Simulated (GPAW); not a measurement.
# Real and imaginary parts of ε for NaI

NaI in the cubic space group Fm3̄m, with a = 6.270 Å. The response was computed with LDA in GPAW, with local fields in the random-phase approximation (RPA), on a mesh of 14 × 14 × 14 k-points, with Lorentzian lines of 0.20 eV full width, widened afterwards by a Gaussian of 0.37 eV to dampen the ripples of the k-mesh.

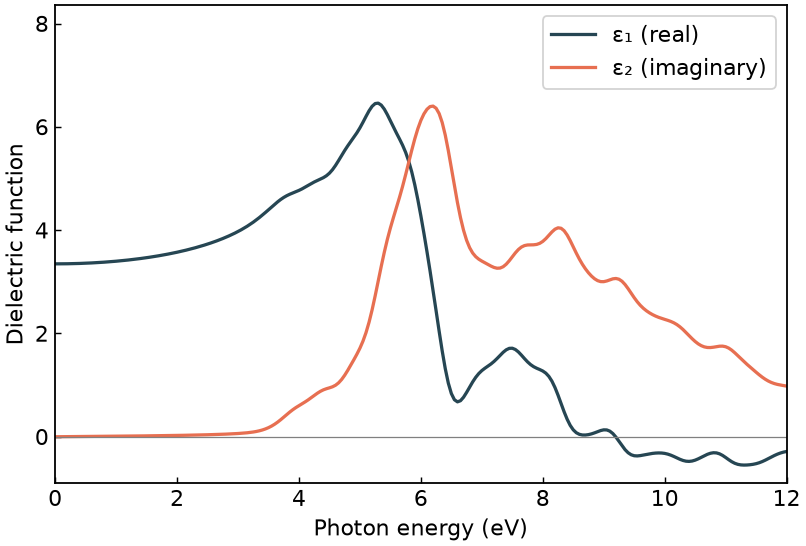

With the ions held still, the dielectric constant at zero frequency is 3.35; its root, 1.83, is the refractive index between the lattice vibrations and the gap. ε₂ is largest at 6.2 eV, where it reaches 6.40, with a further clear peak at 8.3 eV. ε₁ turns negative at 9.2 eV. The smallest vertical gap on the mesh is 3.62 eV.

Small bumps, above all near the onset, can be left over from the k-mesh. The attraction between electron and hole is left out; it would move strength to lower energies. LDA as a rule gives too small a gap, so direct absorption probably starts at a higher energy in the real crystal. Spin–orbit coupling, sizeable for I, isn't included.

Wall times in the study that this comes from, which may hold more runs than are used here (GPAW, LDA, NaI, 2 atoms, cutoff 450 eV), all on 1 thread of Arm Neoverse V1, shared host:

| run | k-mesh | local-field cutoff | wall time |
| --- | --- | --- | --- |
| SCF | 6×6×6 | – | 5.5 s |
| states at fixed density | 14×14×14 | – | 2.8 min |
| dielectric function | 14×14×14 | 60 eV | 21 s |

Each time is that of one step. Some steps read the files of earlier runs, which need not all be listed here.
